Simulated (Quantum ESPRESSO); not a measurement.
# Neighbours in PrCo₅, shell by shell

PrCo₅ in the hexagonal space group P6/mmm, a = 5.041 Å and c = 3.932 Å. Cell and atoms were relaxed with PBE in Quantum ESPRESSO.

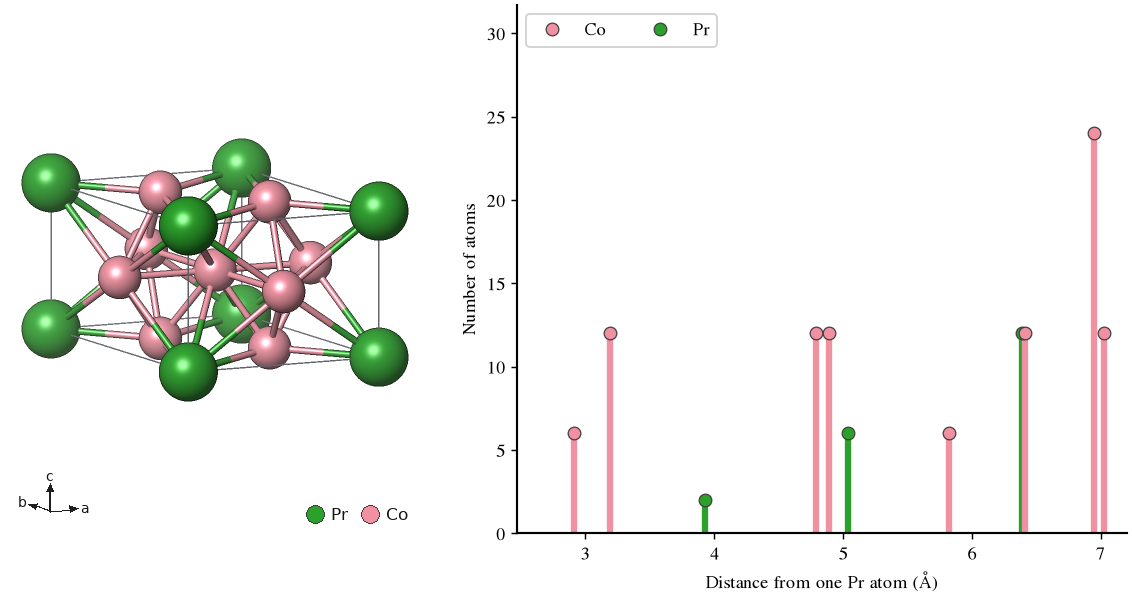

Counting outward from one Pr, the atoms come in shells: 6 Co at 2.91 Å, 12 Co at 3.20 Å, 2 Pr at 3.93 Å and 12 Co at 4.79 Å. These are the distances at which a pair distribution function of the crystal peaks. The nearest other Pr atoms lie 3.93 Å away, 1.35 times as far as the first shell.

| distance (Å) | element | atoms |
| --- | --- | --- |
| 2.911 | Co | 6 |
| 3.197 | Co | 12 |
| 3.932 | Pr | 2 |
| 4.788 | Co | 12 |
| 4.892 | Co | 12 |
| 5.041 | Pr | 6 |
| 5.821 | Co | 6 |
| 6.393 | Pr | 12 |
| 6.414 | Co | 12 |
| 6.953 | Co | 24 |
| 7.025 | Co | 12 |

Run time: 8.1 min on 8 MPI ranks of Arm Neoverse V2, shared host (Quantum ESPRESSO's pw.x, cell relaxation, PBE, spin-polarised, PrCo5, 6 atoms, k-mesh 6×6×6, cutoff 1306.1 eV).

[This study's Quantum ESPRESSO runs used version 7.5.]
